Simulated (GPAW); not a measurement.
**Cu3N (Pm-3m): dielectric function**

What do local fields and a kernel do to the response of Cu3N (Pm-3m)?

Calculated with GPAW 26.7.0; PBE and many-body steps on it, plane waves.

The database entry behind the starting cell differs from later determinations by our own check (0.1 to 0.3 % short, probably kX units), so it need not match the best structure at ambient conditions.

### Step 1. The structure

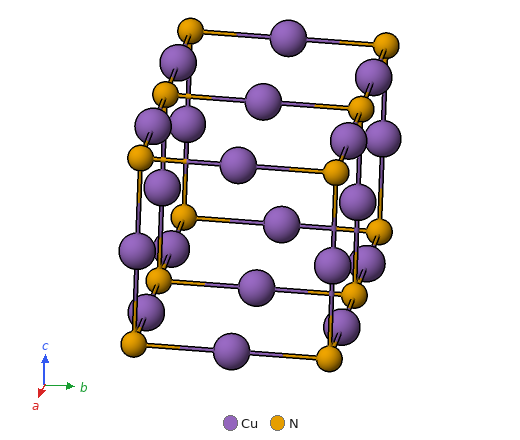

The starting structure, seen slightly off an axis (copper purple, nitrogen orange). 2×1×1 cells are drawn. Some periodic images of atoms are drawn too.

Coordinates:

```cif
data_structure
_symmetry_space_group_name_H-M 'P 1'
_symmetry_Int_Tables_number 1
_cell_length_a 3.8070
_cell_length_b 3.8070
_cell_length_c 3.8070
_cell_angle_alpha 90.000
_cell_angle_beta 90.000
_cell_angle_gamma 90.000
_cell_volume 55.18
loop_
_atom_site_label
_atom_site_type_symbol
_atom_site_fract_x
_atom_site_fract_y
_atom_site_fract_z
_atom_site_occupancy
Cu1 Cu 0.50000 0.00000 0.00000 1
Cu2 Cu 0.00000 0.50000 0.00000 1
Cu3 Cu 0.00000 0.00000 0.50000 1
N4 N 0.00000 0.00000 0.00000 1
```

The cell and positions come from the Crystallography Open Database and are kept as given unless a step says otherwise.

### Step 2. Empty states on the mesh, 8×8×8 mesh, 73 bands

This step: GPAW 26.7.0; DFT, PBE, plane waves, PAW.

The sums over transitions need many empty states on a uniform mesh; this step solves for them.

File run.py:

```python
import json
import numpy as np
from gpaw.mpi import world
from gpaw import GPAW

calc = GPAW('gs.gpw').fixed_density(kpts={'size': (8, 8, 8), 'gamma': True},
    nbands=85,
    convergence={'bands': 73},
    txt='nscf.txt')
calc.write('full.gpw', mode='all')
res = {}
kpts = calc.get_ibz_k_points()
res['kpts'] = kpts
res['eigenvalues'] = [calc.get_eigenvalues(kpt=k) for k in range(len(kpts))]
res['n_electrons'] = calc.get_number_of_electrons()

if world.rank == 0:
    with open('result.json', 'w') as f:
        json.dump(res, f, default=lambda x: x.tolist())
```

Run with:

```sh
$ mpirun -n 4 gpaw python run.py
```

Numbers of over 12 decimals in the logs are rounded to 6 here.

The program printed:

```text
Diagonalizing LCAO Hamiltonian
Converting LCAO to pw mode
convergence criteria:
- Maximum integral of absolute [eigenst]ate change: 4e-08 eV^2 / valence electron
maximum number of iterations: 100

SCF iterations
|iter     |     time |      energy | eigst |  dens |
|iter:   1|  |             | +3.77 |       |
|iter:   2|  |             | +2.42 |       |
|iter:   3|  |             | +1.36 |       |
[...]
|iter:  11|  |             | -6.22 |       |
|iter:  12|  |             | -6.97 |       |
|iter:  13|  |             | -7.51c|       |
SCF steps: 13
  __  _  _
 | _ |_)|_||  |
 |__||  | ||/\| - 26.7.0

Input parameters:
  mode=PW(ecut=600.0),
  convergence={'bands': 73},
  gpts=array([24, 24, 24]),
  kpts=MonkhorstPack(size=(8, 8, 8), gamma=True),
  maxiter=100,
  nbands=85,
  occupations=Occupations(name='fermi-dirac', width=0.001, fixmagmom=False),
  parallel={},
  xc=XC(name='PBE')
# Writing to full.gpw (mode='all')
  [... matrices ...]

timing:  # [seconds]
  Total: 0.053  # ━━━━━━━━━━━━━━━━━━━━━━━━━━━━━━━━━━━━━━━━━━━━━━━━━━━━━━━━━━━
```

Run time: 23 s. Hardware: 4 MPI ranks of Intel Xeon Platinum 8559C (Emerald Rapids), shared host; peak memory 0.87 GiB; 92 s of CPU time.

This step gave:

```yaml
gap: 0.1697 eV
k_of_the_valence_top: 0.5, 0.5, 0.5
k_of_the_conduction_bottom: 0.5, 0.5, 0
least_direct_gap: 0.7034 eV
k_points_computed: 35
lowest_point_of_the_top_converged_band_above_the_valence_top: 48.81 eV
```

On this mesh the gap is 0.170 eV.

### Step 3. RPA response

The response function is computed on a frequency grid, with local fields up to the given cutoff.

This step: linear response, RPA, on PBE, plane waves, PAW.

File run.py:

```python
import json
import numpy as np
from gpaw.mpi import world
from gpaw.response.df import DielectricFunction

df = DielectricFunction('full.gpw',
    ecut=50,
    nbands=73,
    eta=0.2,
    frequencies={'type': 'nonlinear', 'domega0': 0.05, 'omega2': 10.0},
    intraband=False,
    txt='df.txt')
res = {'optical': {}, 'eels': []}
for d in 'x':
    y0, y = df.get_dielectric_function(direction=d, xc='RPA', filename=None)
    res['optical'][d] = [y0.real, y0.imag, y.real, y.imag]
res['w'] = df.get_frequencies()
for q_c in [[0.125, 0, 0], [0.25, 0, 0], [0.5, 0, 0], [0.75, 0, 0], [1.25, 0, 0]]:
    res['eels'].append(df.get_eels_spectrum(q_c=q_c, xc='RPA', filename=None))

if world.rank == 0:
    with open('result.json', 'w') as f:
        json.dump(res, f, default=lambda x: x.tolist())
```

Run with:

```sh
$ mpirun -n 4 gpaw python run.py
```

The program printed:

```text
Using integrator: PointIntegrator
NonLinearFrequencyDescriptor(from 0.000 to 70.750 eV, 361 points)
Nonperiodic BCs:  [False False False]
Using integrator: PointIntegrator
NonLinearFrequencyDescriptor(from 0.000 to 70.750 eV, 361 points)
Nonperiodic BCs:  [False False False]

Calculating chi0 body with:
    Ground state adapter containing:
    Number of spins: 1
    Number of kpoints: 512
    Number of irreducible kpoints: 35
    Number of completely occupied states: 19
    Number of partially occupied states: 19
    Occupied states memory: 4.0078125 M / cpu

    Linear response parametrization:
    q_c: [0.0, 0.0, 0.0]
    Number of frequency points: 361
    Planewave cutoff: 50.0
    Number of bands: 73
    Number of planewaves: 33
    Broadening (eta): 0.2
    comm.size: 4
    kncomm.size: 4
    blockcomm.size: 1

    Memory estimate of potentially large arrays:
        chi0_wGG: 5.998672 M / cpu
Integrating chi0 body.

Symmetries of q_c:
    Direct symmetries (Uq -> q): 48
    Indirect symmetries (TUq -> q): 0
In total 48 allowed symmetries.

  [... matrices ...]
35 groups of equivalent kpoints. 93.1640625% reduction.

Integral kind: spectral function

Calculating chi0 optical extensions with:
    Ground state adapter containing:
    Number of spins: 1
    Number of kpoints: 512
    Number of irreducible kpoints: 35
    Number of completely occupied states: 19
    Number of partially occupied states: 19
    Occupied states memory: 4.0078125 M / cpu

    Linear response parametrization:
    Number of frequency points: 361
    Planewave cutoff: 50.0
    Number of bands: 73
    Number of planewaves: 33
    Broadening (eta): 0.2
Integrating chi0 head and wings.

Symmetries of q_c:
    Direct symmetries (Uq -> q): 48
    Indirect symmetries (TUq -> q): 0
In total 48 allowed symmetries.

  [... matrices ...]
35 groups of equivalent kpoints. 93.1640625% reduction.

Integral kind: spectral function wings

Calculating chi0 body with:
    Ground state adapter containing:
    Number of spins: 1
    Number of kpoints: 512
    Number of irreducible kpoints: 35
    Number of completely occupied states: 19
    Number of partially occupied states: 19
    Occupied states memory: 4.0078125 M / cpu

    Linear response parametrization:
    q_c: [0.125, 0.0, 0.0]
    Number of frequency points: 361
    Planewave cutoff: 50.0
    Number of bands: 73
    Number of planewaves: 41
    Broadening (eta): 0.2
    comm.size: 4
    kncomm.size: 4
    blockcomm.size: 1

    Memory estimate of potentially large arrays:
        chi0_wGG: 9.259659 M / cpu
Integrating chi0 body.

Symmetries of q_c:
    Direct symmetries (Uq -> q): 8
    Indirect symmetries (TUq -> q): 0
In total 8 allowed symmetries.

  [... matrices ...]
120 groups of equivalent kpoints. 76.5625% reduction.

Integral kind: spectral function

[... 4 further calls ...]
```

It took 27 s on 4 MPI ranks; peak memory 1.2 GiB.

Numbers from this step:

```yaml
eps_at_zero_frequency: 16.45
the_same_without_local_fields: 17.39
```

The static value is 16.45.

The ε₂ has structure finer than the step of the table below, so its rows give means over 2.5 eV, whole bins alone (the curve runs from 0 to 39.8 eV). Peaks (eV: height): xx, no local fields 1.20: 16.9, 2.60: 10.4, 3.60: 9.44; xx, local fields 1.20: 15.9, 2.60: 9.77, 3.60: 8.95.

RPA, broadening 0.2 eV. Table of ε₂ by photon energy; means over each step:

| photon energy (eV) | xx, no local fields | xx, local fields |
| --- | --- | --- |
| 2.5 | 9.32 | 8.75 |
| 5.0 | 5.01 | 4.81 |
| 7.5 | 3.40 | 3.28 |
| 10.0 | 2.53 | 2.33 |
| 12.5 | 1.43 | 1.23 |
| 15.0 | 0.870 | 0.739 |
| 17.5 | 0.522 | 0.447 |
| 20.0 | 0.603 | 0.501 |
| 22.5 | 0.634 | 0.583 |
| 25.0 | 0.446 | 0.418 |
| 27.5 | 0.309 | 0.344 |
| 30.0 | 0.247 | 0.279 |
| 32.5 | 0.237 | 0.268 |
| 35.0 | 0.202 | 0.228 |
| 37.5 | 0.171 | 0.199 |

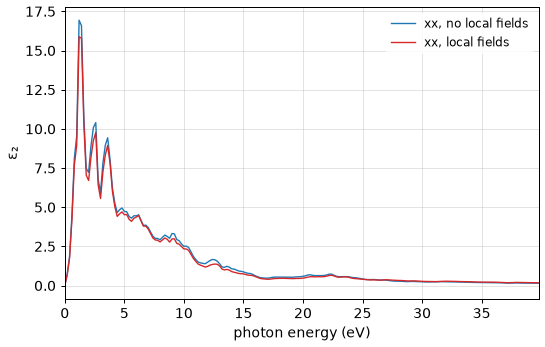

ε₂ against photon energy.

The loss function, xx has structure finer than the step of the table below, so its rows give means over 2.5 eV, whole bins alone (the curve runs from 0 to 39.8 eV). Peaks (eV: height): 16.20: 1.65, 24.00: 0.921.

Optical limit, local fields. Table of loss function, xx by energy loss; means over each step:

| energy loss (eV) | loss function, xx |
| --- | --- |
| 2.5 | 0.0927 |
| 5.0 | 0.203 |
| 7.5 | 0.307 |
| 10.0 | 0.432 |
| 12.5 | 0.817 |
| 15.0 | 1.32 |
| 17.5 | 1.05 |
| 20.0 | 0.662 |
| 22.5 | 0.764 |
| 25.0 | 0.797 |
| 27.5 | 0.629 |
| 30.0 | 0.502 |
| 32.5 | 0.447 |
| 35.0 | 0.389 |
| 37.5 | 0.328 |

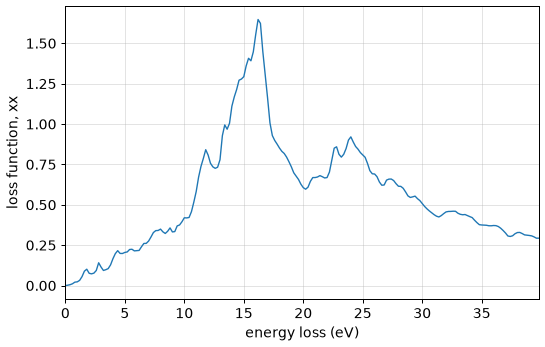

Loss function, xx, plotted against energy loss.

The -Im 1/eps(q) has structure finer than the step of the table below, so its rows give means over 5 eV, whole bins alone (the curve runs from 0 to 39.8 eV). Peaks (eV: height): q = 0.206 1/A 16.2: 1.39, 24.0: 0.900; q = 0.413 1/A 15.0: 1.18, 24.2: 0.882; q = 0.825 1/A 15.0: 0.965, 24.4: 0.781; q = 1.238 1/A 15.8: 0.664, 25.0: 0.655; q = 2.063 1/A 11.4: 0.242, 16.0: 0.238, 33.2: 0.442.

RPA, local fields; q along the first reciprocal vector. Table of -Im 1/eps(q) by energy loss; means over each step:

```csv
energy loss (eV),q = 0.206 1/A,q = 0.413 1/A,q = 0.825 1/A,q = 1.238 1/A,q = 2.063 1/A
5,0.182,0.176,0.142,0.111,0.0694
10,0.447,0.431,0.369,0.287,0.173
15,1.02,0.928,0.706,0.506,0.198
20,0.646,0.648,0.584,0.481,0.257
25,0.773,0.761,0.713,0.594,0.343
30,0.575,0.570,0.551,0.534,0.375
35,0.496,0.501,0.493,0.473,0.394
```

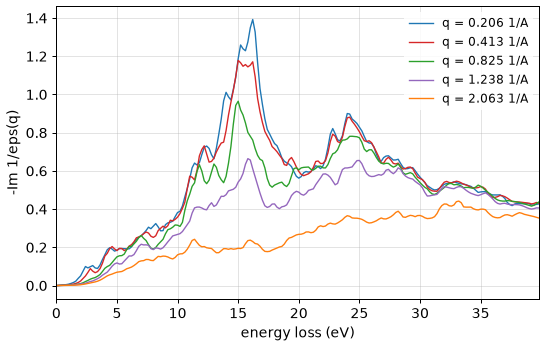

-Im 1/eps(q) against energy loss.

### Step 4. ALDA response

This step: linear response, ALDA, on PBE, plane waves, PAW.

run.py: that of step 3 with these lines changed.

```diff
@@ -14,7 +14,7 @@
 for d in 'x':
-    y0, y = df.get_dielectric_function(direction=d, xc='RPA', filename=None)
+    y0, y = df.get_dielectric_function(direction=d, xc='ALDA', filename=None)
     res['optical'][d] = [y0.real, y0.imag, y.real, y.imag]
 res['w'] = df.get_frequencies()
-for q_c in [[0.125, 0, 0], [0.25, 0, 0], [0.5, 0, 0], [0.75, 0, 0], [1.25, 0, 0]]:
-    res['eels'].append(df.get_eels_spectrum(q_c=q_c, xc='RPA', filename=None))
+for q_c in [[0.5, 0, 0]]:
+    res['eels'].append(df.get_eels_spectrum(q_c=q_c, xc='ALDA', filename=None))
```

Run with:

```sh
$ mpirun -n 4 gpaw python run.py
```

The program printed:

```text
Using integrator: PointIntegrator
NonLinearFrequencyDescriptor(from 0.000 to 70.750 eV, 361 points)
Nonperiodic BCs:  [False False False]
Using integrator: PointIntegrator
NonLinearFrequencyDescriptor(from 0.000 to 70.750 eV, 361 points)
Nonperiodic BCs:  [False False False]

Calculating chi0 body with:
    Ground state adapter containing:
    Number of spins: 1
    Number of kpoints: 512
    Number of irreducible kpoints: 35
    Number of completely occupied states: 19
    Number of partially occupied states: 19
    Occupied states memory: 4.0078125 M / cpu

    Linear response parametrization:
    q_c: [0.0, 0.0, 0.0]
    Number of frequency points: 361
    Planewave cutoff: 50.0
    Number of bands: 73
    Number of planewaves: 33
    Broadening (eta): 0.2
    comm.size: 4
    kncomm.size: 4
    blockcomm.size: 1

    Memory estimate of potentially large arrays:
        chi0_wGG: 5.998672 M / cpu
Integrating chi0 body.

Symmetries of q_c:
    Direct symmetries (Uq -> q): 48
    Indirect symmetries (TUq -> q): 0
In total 48 allowed symmetries.

  [... matrices ...]
35 groups of equivalent kpoints. 93.1640625% reduction.

Integral kind: spectral function

Calculating chi0 optical extensions with:
    Ground state adapter containing:
    Number of spins: 1
    Number of kpoints: 512
    Number of irreducible kpoints: 35
    Number of completely occupied states: 19
    Number of partially occupied states: 19
    Occupied states memory: 4.0078125 M / cpu

    Linear response parametrization:
    Number of frequency points: 361
    Planewave cutoff: 50.0
    Number of bands: 73
    Number of planewaves: 33
    Broadening (eta): 0.2
Integrating chi0 head and wings.

Symmetries of q_c:
    Direct symmetries (Uq -> q): 48
    Indirect symmetries (TUq -> q): 0
[...]
RSHE of atom 1
      (l,m)   max weight  avg weight  included
[...]
In total: 1.000000 of the surface norm square is covered on average
      In total: 1.000000 of the surface norm square could be covered on average

    RSHE of atom 2
      (l,m)   max weight  avg weight  included
[...]
[... further lines of this kind ...]
      In total: 1.000000 of the surface norm square is covered on average
      In total: 1.000000 of the surface norm square could be covered on average

[...]
(4,-2)  0.00000000  0.00000000  yes
      (4,-1)  0.00000000  0.00000000  yes
[...]
[... matrices ...]

Calculating chi0 body with:
    Ground state adapter containing:
    Number of spins: 1
    Number of kpoints: 512
    Number of irreducible kpoints: 35
    Number of completely occupied states: 19
    Number of partially occupied states: 19
    Occupied states memory: 4.0078125 M / cpu

    Linear response parametrization:
    q_c: [0.5, 0.0, 0.0]
    Number of frequency points: 361
    Planewave cutoff: 50.0
    Number of bands: 73
    Number of planewaves: 44
    Broadening (eta): 0.2
    comm.size: 4
    kncomm.size: 4
    blockcomm.size: 1

    Memory estimate of potentially large arrays:
        chi0_wGG: 10.664306640625 M / cpu
Integrating chi0 body.

Symmetries of q_c:
    Direct symmetries (Uq -> q): 16
    Indirect symmetries (TUq -> q): 0
In total 16 allowed symmetries.

  [... matrices ...]
75 groups of equivalent kpoints. 85.3515625% reduction.

Integral kind: spectral function

Calculating ALDA kernel
Calculating f(G)
    Calculating PAW corrections

[...]
[... further lines of this kind ...]
[...]
RSHE of atom 2
      (l,m)   max weight  avg weight  included
      In total: 1.000000 of the surface norm square is covered on average
      In total: 1.000000 of the surface norm square could be covered on average

    RSHE of atom 3
      (l,m)   max weight  avg weight  included
      In total: 1.0 of the surface norm square is covered on average
      In total: 1.0 of the surface norm square could be covered on average
```

The job ended after 13 s (4 MPI ranks; peak memory 1.3 GiB; 51 s of CPU time).

Numbers from this step:

| Quantity | Value |
| --- | --- |
| ε at zero frequency | 16.62 |
| the same without local fields | 17.39 |

The static value is 16.62.

The ε₂ has structure finer than the step of the table below, so its rows give means over 2.5 eV, whole bins alone (the curve runs from 0 to 39.8 eV). Peaks (eV: height): xx, no local fields 1.20: 16.9, 2.60: 10.4, 3.60: 9.44; xx, local fields 1.20: 16.1, 2.60: 9.91, 3.60: 9.05.

ALDA, broadening 0.2 eV. The ε₂ by photon energy; means over each step:

```
photon energy (eV)  xx, no local fields  xx, local fields
               2.5                 9.32              8.88
               5.0                 5.01              4.84
               7.5                 3.40              3.28
              10.0                 2.53              2.34
              12.5                 1.43              1.24
              15.0                0.870             0.758
              17.5                0.522             0.458
              20.0                0.603             0.520
              22.5                0.634             0.593
              25.0                0.446             0.427
              27.5                0.309             0.351
              30.0                0.247             0.280
              32.5                0.237             0.269
              35.0                0.202             0.229
              37.5                0.171             0.199
```

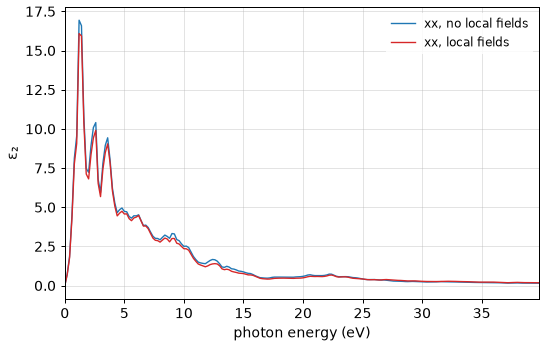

ε₂ against photon energy.

[end of part 1 of 2]

[Paths, hosts, dates, memory and timing lines, banners, echoed tables and standing remarks are left out of the program output.]

[Logs are printed without paths, hosts, clocks, repeated set-up lines and the standing remarks that a program may print on its own settings, such as how far it seeks lower states.]

[Runs of the session that timed out or met a known fault of the program may be left out.]

[Hosts, paths, dates, database ids (printed as entryN), source tags and the programs' standing remarks are cut or masked in the printed files.]
